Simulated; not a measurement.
**Run report: MgSe, phonon calculation**

MgSe (4 atoms in the cell), computed with DFT, LDA, PAW with the program's default frozen-core files, scalar-relativistic; harmonic phonons by finite displacements, no spin polarisation.

The structure derives from a Materials Project entry. It belongs to a series of runs on one base structure; here: zone-centre phonons by PAW under 10 GPa.

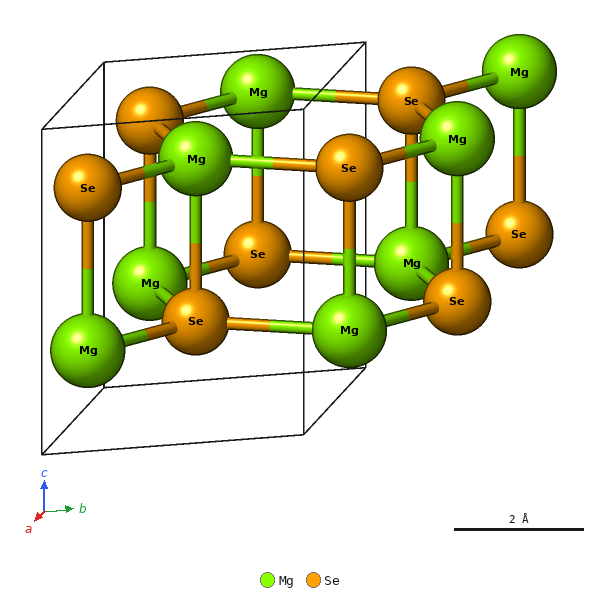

Fig. 1: The input geometry (ball-and-stick view of the cell of the calculation, repeated 2 × 2 × 1, seen slightly off an axis). Near neighbours in the crystal (not all of them lie inside the picture): Mg has 5 Se at 2.46 to 2.62 Å; Se has 5 Mg at 2.46 to 2.62 Å.

## Input file
```yaml
crystal:
  lattice:
    - [4.25899093788, 0.0, 0.0]
    - [-2.12949546894, 3.68839434669, 0.0]
    - [0.0, 0.0, 5.23884757915]
  atoms:
    - { symbol: Mg, position: [0.666666666667, 0.333333333333, 0.437537330074] }
    - { symbol: Mg, position: [0.333333333333, 0.666666666667, 0.937537330074] }
    - { symbol: Se, position: [0.666666666667, 0.333333333333, 0.937462669926] }
    - { symbol: Se, position: [0.333333333333, 0.666666666667, 0.437462669926] }
kpoints:
  mp_grid: { grid: [6, 6, 4] }
scf:
  occupations: { method: fixed }
hamiltonian:
  xc: lda
  pseudopotentials: { kind: paw }
phonons:
  supercell: [1, 1, 1]
```

Hardware: 1 thread of Intel Xeon (Granite Rapids), 64 GiB of memory available, shared host.

Run as:
```bash
dft run input.yaml --threads 1 --pin off --max-ram 3072MiB --backend cpu --events-out ev --progress --plain --runs-dir out
```

## Output
```
Engine: dft, x86_64-unknown-linux-gnu
Pseudopotentials: kind: paw
Pseudopotential: Mg, paw, valence charge 10, recommended cutoff 420 eV (normal), Mg.paw
Pseudopotential: Se, paw, valence charge 16, recommended cutoff 420 eV (normal), Se.paw
Functional definition: SPW92
  exchange = slater_x
  correlation = pw_c
Crystal: 4 atoms, lattice volume = 82.296 Å³
Basis set: ecut = 420 eV, 1607 PW (Γ)
Bands: 32, of which v1, the nominal top of the filled ones, is band 26 counted from 1 (25 counted from 0)
Symmetry: 12 space group operations
k-points: 21 of 144 (time reversal used)
Non-local potential: Mg, projectors of the file, l = 0: 3, l = 1: 2, l = 2: 1
Non-local potential: Se, projectors of the file, l = 0: 2, l = 1: 2, l = 2: 3, l = 3: 1
PAW form: soft (Blöchl's): semilocal exchange-correlation on the pseudo side does not see the compensation charge
PAW frozen core: Mg, regenerated for the run's functional, and the local potential with it (the file was generated under x = pbe(κ = 0.804, μ = 0.2195149727645171), c = pbe(β = 0.06672455060314922))
PAW frozen core: Se, regenerated for the run's functional, and the local potential with it (the file was generated under x = pbe(κ = 0.804, μ = 0.2195149727645171), c = pbe(β = 0.06672455060314922))
PAW one-centre angular grid: Mg, 110 points (default); XC on 64 Gauss nodes
PAW one-centre angular grid: Se, 590 points (default); XC on 64 Gauss nodes
Initial density: superposition of atomic densities (neutral atoms: chi_scale 0, normalization atom), corrected by the library's trained network
Initial wavefunctions: pseudopotential atomic-orbital guess
Functional: x = slater, c = lda
SCF iter   1: F=—  HF=-14574.283047 eV  |F-HF|=—  |Δ(HF+E_count)|=         —  Δρ=6.31e-3  dr2=1.16e-2  ethr=1.77e-3  ⟨swp⟩=4.8  Hψ=2442  notcnv=0  defer=82
preconditioner: auto → Resta (q_TF=auto, 2.527 Å⁻¹)  ε∞=3.3  [insulator: Δε(μ)=2.140 eV  Ē_g=10.825 eV  n_scr=22 (ndim 8)  ℏωp=16.4 eV  f_vac=0.096  ε∞_Penn≈3.3]
SCF iter   2: F=—  HF=-14574.273274 eV  |F-HF|=—  |Δ(HF+E_count)|=   9.77e-3  Δρ=2.80e-3  dr2=2.93e-3  ethr=2.23e-5  ⟨swp⟩=2.0  Hψ=1428  notcnv=0  defer=84
SCF iter   3: F=—  HF=-14574.272448 eV  |F-HF|=—  |Δ(HF+E_count)|=   8.26e-4  Δρ=7.40e-4  dr2=3.40e-4  ethr=5.64e-6  ⟨swp⟩=2.0  Hψ=1202  notcnv=0  defer=82
SCF iter   4: F=—  HF=-14574.272401 eV  |F-HF|=—  |Δ(HF+E_count)|=   4.67e-5  Δρ=5.42e-5  dr2=1.92e-6  ethr=6.54e-7  ⟨swp⟩=1.9  Hψ=670  notcnv=0  defer=78
SCF iter   5: F=—  HF=-14574.272406 eV  |F-HF|=—  |Δ(HF+E_count)|=   4.75e-6  Δρ=1.98e-5  dr2=3.47e-7  ethr=3.69e-9  ⟨swp⟩=2.0  Hψ=1181  notcnv=0  defer=37
SCF iter   6: F=—  HF=-14574.272406 eV  |F-HF|=—  |Δ(HF+E_count)|=   1.92e-7  Δρ=6.53e-6  dr2=4.02e-8  ethr=6.68e-10  ⟨swp⟩=2.0  Hψ=1139  notcnv=0  defer=37
SCF iter   7: F=—  HF=-14574.272406 eV  |F-HF|=—  |Δ(HF+E_count)|=   1.03e-8  Δρ=1.28e-6  dr2=2.59e-9  ethr=7.74e-11  ⟨swp⟩=2.0  Hψ=1139  notcnv=0  defer=37
SCF iter   8: F=—  HF=-14574.272406 eV  |F-HF|=—  |Δ(HF+E_count)|=  3.46e-10  Δρ=2.97e-7  dr2=1.29e-10  ethr=4.98e-12  ⟨swp⟩=2.0  Hψ=1138  notcnv=0  defer=37
SCF iter   9: F=-14574.272406 eV  HF=-14574.272406 eV  |F-HF|=0.00e0  |Δ(HF+E_count)|=  1.82e-11  Δρ=3.53e-8  dr2=1.41e-12  ethr=1.00e-12  ⟨swp⟩=9.5  Hψ=2964  notcnv=0
SCF 1 converged in 9 iterations: F = -14574.272406 eV  dr2 = 1.41e-12
  greatest PAW one-centre occupation: 1.000 electrons in one spin orbital (limit 2), on the Mg atom at site 1 (counted from 0), in its partial waves of l = 1
Symmetry: 2 space group operations
k-points: 47 of 144 (time reversal used)
Initial density: handed on by an earlier stage of this run
Initial wavefunctions: those handed on with the density
iter 1 solved again at ethr=1.65e-8 eV; its pass at ethr=3.10e-3 eV (dr2=8.57e-6 eV) is discarded
SCF iter   1: F=—  HF=-14574.272382 eV  |F-HF|=—  |Δ(HF+E_count)|=         —  Δρ=1.38e-4  dr2=7.94e-6  ethr=1.65e-8  ⟨swp⟩=2.0  Hψ=5997  notcnv=0  defer=76
preconditioner: auto → Resta (q_TF=auto, 2.527 Å⁻¹)  ε∞=3.3  [insulator: Δε(μ)=2.127 eV  Ē_g=10.818 eV  n_scr=22 (ndim 8)  ℏωp=16.4 eV  f_vac=0.093  ε∞_Penn≈3.3]
SCF iter   2: F=—  HF=-14574.272378 eV  |F-HF|=—  |Δ(HF+E_count)|=   4.25e-6  Δρ=6.98e-5  dr2=2.35e-6  ethr=1.53e-8  ⟨swp⟩=1.0  Hψ=1430  notcnv=0  defer=75
SCF iter   3: F=—  HF=-14574.272382 eV  |F-HF|=—  |Δ(HF+E_count)|=   4.47e-6  Δρ=5.62e-6  dr2=2.57e-8  ethr=4.52e-9  ⟨swp⟩=2.6  Hψ=2510  notcnv=0  defer=75
SCF iter   4: F=—  HF=-14574.272382 eV  |F-HF|=—  |Δ(HF+E_count)|=  6.04e-10  Δρ=1.31e-6  dr2=1.28e-9  ethr=4.95e-11  ⟨swp⟩=2.0  Hψ=1729  notcnv=0  defer=75
SCF iter   5: F=—  HF=-14574.272382 eV  |F-HF|=—  |Δ(HF+E_count)|=  1.64e-10  Δρ=2.52e-7  dr2=9.47e-11  ethr=2.47e-12  ⟨swp⟩=2.0  Hψ=1722  notcnv=0  defer=75
SCF iter   6: F=-14574.272382 eV  HF=-14574.272382 eV  |F-HF|=1.82e-12  |Δ(HF+E_count)|=  1.09e-11  Δρ=7.18e-8  dr2=5.63e-12  ethr=1.00e-12  ⟨swp⟩=5.0  Hψ=6803  notcnv=0
SCF 2 converged in 6 iterations: F = -14574.272382 eV  dr2 = 5.63e-12
  greatest PAW one-centre occupation: 1.000 electrons in one spin orbital (limit 2), on the Mg atom at site 0 (counted from 0), in its partial waves of l = 1
iter 1 solved again at ethr=1.00e-12 eV; its pass at ethr=3.10e-3 eV (dr2=4.08e-10 eV) is discarded
SCF iter   1: F=—  HF=-14574.272379 eV  |F-HF|=—  |Δ(HF+E_count)|=         —  Δρ=1.84e-6  dr2=3.35e-10  ethr=1.00e-12  ⟨swp⟩=3.0  Hψ=6309  notcnv=0  defer=75
SCF iter   2: F=—  HF=-14574.272379 eV  |F-HF|=—  |Δ(HF+E_count)|=  1.82e-11  Δρ=9.50e-7  dr2=9.66e-11  ethr=1.00e-12  ⟨swp⟩=1.0  Hψ=1429  notcnv=0  defer=75
SCF iter   3: F=-14574.272379 eV  HF=-14574.272379 eV  |F-HF|=9.09e-12  |Δ(HF+E_count)|=  9.09e-12  Δρ=5.73e-8  dr2=2.88e-12  ethr=1.00e-12  ⟨swp⟩=4.1  Hψ=6576  notcnv=0
SCF 3 converged in 3 iterations: F = -14574.272379 eV  dr2 = 2.88e-12
iter 1 solved again at ethr=1.93e-8 eV; its pass at ethr=3.10e-3 eV (dr2=1.00e-5 eV) is discarded
SCF iter   1: F=—  HF=-14574.272388 eV  |F-HF|=—  |Δ(HF+E_count)|=         —  Δρ=1.63e-4  dr2=2.01e-5  ethr=1.93e-8  ⟨swp⟩=3.0  Hψ=5830  notcnv=0  defer=77
SCF iter   2: F=—  HF=-14574.272382 eV  |F-HF|=—  |Δ(HF+E_count)|=   6.30e-6  Δρ=8.33e-5  dr2=4.47e-6  ethr=1.93e-8  ⟨swp⟩=2.0  Hψ=1828  notcnv=0  defer=75
SCF iter   3: F=—  HF=-14574.272383 eV  |F-HF|=—  |Δ(HF+E_count)|=   1.46e-6  Δρ=8.00e-6  dr2=3.09e-8  ethr=8.60e-9  ⟨swp⟩=2.0  Hψ=2082  notcnv=0  defer=75
SCF iter   4: F=—  HF=-14574.272383 eV  |F-HF|=—  |Δ(HF+E_count)|=   2.10e-8  Δρ=1.43e-6  dr2=9.45e-10  ethr=5.94e-11  ⟨swp⟩=2.0  Hψ=2085  notcnv=0  defer=75
SCF iter   5: F=—  HF=-14574.272383 eV  |F-HF|=—  |Δ(HF+E_count)|=  5.73e-10  Δρ=2.46e-7  dr2=6.16e-11  ethr=1.82e-12  ⟨swp⟩=2.0  Hψ=1991  notcnv=0  defer=75
SCF iter   6: F=-14574.272383 eV  HF=-14574.272383 eV  |F-HF|=0.00e0  |Δ(HF+E_count)|=  2.55e-11  Δρ=5.94e-8  dr2=5.40e-12  ethr=1.00e-12  ⟨swp⟩=5.2  Hψ=6235  notcnv=0
SCF 4 converged in 6 iterations: F = -14574.272383 eV  dr2 = 5.40e-12
iter 1 solved again at ethr=1.00e-12 eV; its pass at ethr=3.10e-3 eV (dr2=4.41e-10 eV) is discarded
SCF iter   1: F=—  HF=-14574.272387 eV  |F-HF|=—  |Δ(HF+E_count)|=         —  Δρ=1.72e-6  dr2=6.84e-10  ethr=1.00e-12  ⟨swp⟩=3.0  Hψ=6909  notcnv=0  defer=74
SCF iter   2: F=—  HF=-14574.272387 eV  |F-HF|=—  |Δ(HF+E_count)|=  3.64e-12  Δρ=8.69e-7  dr2=1.78e-10  ethr=1.00e-12  ⟨swp⟩=2.1  Hψ=1888  notcnv=0  defer=74
SCF iter   3: F=-14574.272387 eV  HF=-14574.272387 eV  |F-HF|=1.82e-12  |Δ(HF+E_count)|=  2.55e-11  Δρ=8.17e-8  dr2=4.04e-12  ethr=1.00e-12  ⟨swp⟩=5.0  Hψ=6982  notcnv=0
SCF 5 converged in 3 iterations: F = -14574.272387 eV  dr2 = 4.04e-12
SCF converged after 9 iterations
Free energy (F): -14574.272406 eV
Harris-Foulkes:  -14574.272406 eV  (|F-HF|=0.00e0)
Internal energy: -14574.272406 eV  (E = F + TS)
E sigma→0 (E₀):  -14574.272406 eV
Fermi energy:    7.534906 eV
--- Per-component energies (eV) ---
  E_band       = -1426.343567
  E_kinetic    = 403.112051
  E_local      = -8190.241211  (includes V_loc(G=0)·N_el)
  E_nonlocal   = -989.098877
  E_hartree    = 3627.027004
  E_xc         = -271.371206
  E_vxc        = -280.401890  (∫ρ·V_xc dr)
  E_paw        = -4193.152401  (= ΣΔE_a)
  E_vpaw       = 376.233513  (= ΣTr[D̂ρ^β])
  E_aug_tail   = -0.001219  (compensation charges beyond the density's cutoff)
  E_ewald      = -4965.282229
  E_core_change = 4.735683  (= ΣΔE_core)
  E_smearing   = -0.000000  (= −TS)
  E_closure    = 0.000000  (closes the sum)
  Σ components = -14574.272406   (vs F -14574.272406, Δ=0.00e0)
--- Forces (eV/Å), atoms counted from 1 ---
  atom   1  Mg    -0.00000000     0.00000000    -0.00128494
  atom   2  Mg     0.00000000     0.00000000    -0.00128494
  atom   3  Se     0.00000000     0.00000000     0.00128317
  atom   4  Se     0.00000000     0.00000000     0.00128317
  max |Σ_I F_I| component: 3.55e-6 eV/Å
--- Band table (eV; the first three rows and the last of 21) ---
  k-point 0: bands = ["-66.9562", "-66.9556", "-39.1511", "-39.1511", "-39.1510", "-39.1510", "-39.1416", "-39.1414", "-39.1352", "-39.1352", "-39.1338", "-39.1338", "-34.3907", "-34.3907", "-34.3880", "-34.3880", "-34.3875", "-34.3801", "-6.0867", "-4.3114", "2.7069", "4.9672", "4.9672", "6.4144", "6.4144", "7.5349", "9.6615", "10.0808", "12.7206", "12.7206", "14.6371", "14.6371"]
  k-point 1: bands = ["-66.9561", "-66.9557", "-39.1511", "-39.1511", "-39.1510", "-39.1510", "-39.1417", "-39.1415", "-39.1350", "-39.1350", "-39.1340", "-39.1340", "-34.3903", "-34.3903", "-34.3884", "-34.3884", "-34.3862", "-34.3809", "-5.8753", "-4.6384", "3.2247", "5.1529", "5.1529", "6.1776", "6.1776", "6.2855", "10.2708", "11.1921", "12.3883", "12.3883", "13.7918", "13.7918"]
  k-point 2: bands = ["-66.9559", "-66.9559", "-39.1510", "-39.1510", "-39.1510", "-39.1510", "-39.1418", "-39.1418", "-39.1345", "-39.1345", "-39.1345", "-39.1345", "-34.3893", "-34.3893", "-34.3893", "-34.3893", "-34.3834", "-34.3834", "-5.3110", "-5.3110", "4.5433", "4.5433", "5.6380", "5.6380", "5.6380", "5.6380", "11.6043", "11.6043", "12.6776", "12.6776", "12.6776", "12.6776"]
  k-point 20: bands = ["-66.9559", "-66.9559", "-39.1506", "-39.1506", "-39.1502", "-39.1502", "-39.1421", "-39.1421", "-39.1346", "-39.1346", "-39.1345", "-39.1345", "-34.3926", "-34.3926", "-34.3906", "-34.3906", "-34.3817", "-34.3817", "-4.8420", "-4.8420", "2.4720", "2.4720", "4.0359", "4.0359", "7.0626", "7.0626", "12.8591", "12.8591", "13.2602", "13.2602", "15.2717", "15.2717"]
--- Phonons: 4 displaced members + reference (amplitude 0.0025 Å, Σ member SCF iterations 18) ---
  symmetry images taken by strict's conditions (phonons.symmetry_images: auto; settled by no image being taken that strict refuses); asymmetry of the core-correction force 7.3e-8 eV/Å at the most on a site, 2.3e-7 eV/Å summed over every site of the supercell
  ASR residual: 3.859e-4 → 0.000e0 eV/Å²; symmetrization residual: 1.532e-4 eV/Å²
  largest component of a force at the reference: 1.3e-3 eV/Å
  ASR residual per site (eV/Å²): 1.54e-4 1.54e-4 3.86e-4 3.86e-4
  Γ frequencies (cm⁻¹): 0.00 0.00 0.00 74.28 74.28 84.54 219.15 281.90 338.50 338.50 343.56 343.56
  density of states and harmonic sums: on the 17×17×12 q-mesh, interpolated from the force constants of a 1×1×1 supercell (no non-analytic term)
  largest difference from the sums on the solved wave vectors: F 3.80e-1 eV, S 6.38e-4 and C_V 2.58e-4 eV/K
  zero-point energy: 0.154083 eV/cell   skipped modes (ω ≤ 0): 3   left out of the sums: 7.21e-5 of the cell's modes: C_V's classical limit lies that fraction below 3 k_B per atom; for a crystal, a wire or a layer, F and S can be off by more, and a phonons.interpolated_qmesh denser along its periods is the remedy for the sampling
```

## Key numbers

| quantity | value |
| --- | --- |
| outcome | converged |
| space group (tolerance 0.01 Å) | P6₃/mmc (194) |
| electrons treated | 52 |
| free energy | −14574.2724 eV |
| Fermi energy | 7.535 eV |
| gap on the k-point mesh | 2.13 eV |
| largest force (length of the vector) | 0.001 eV/Å |
| wall time | 14 s |
| peak memory | 0.42 GiB |
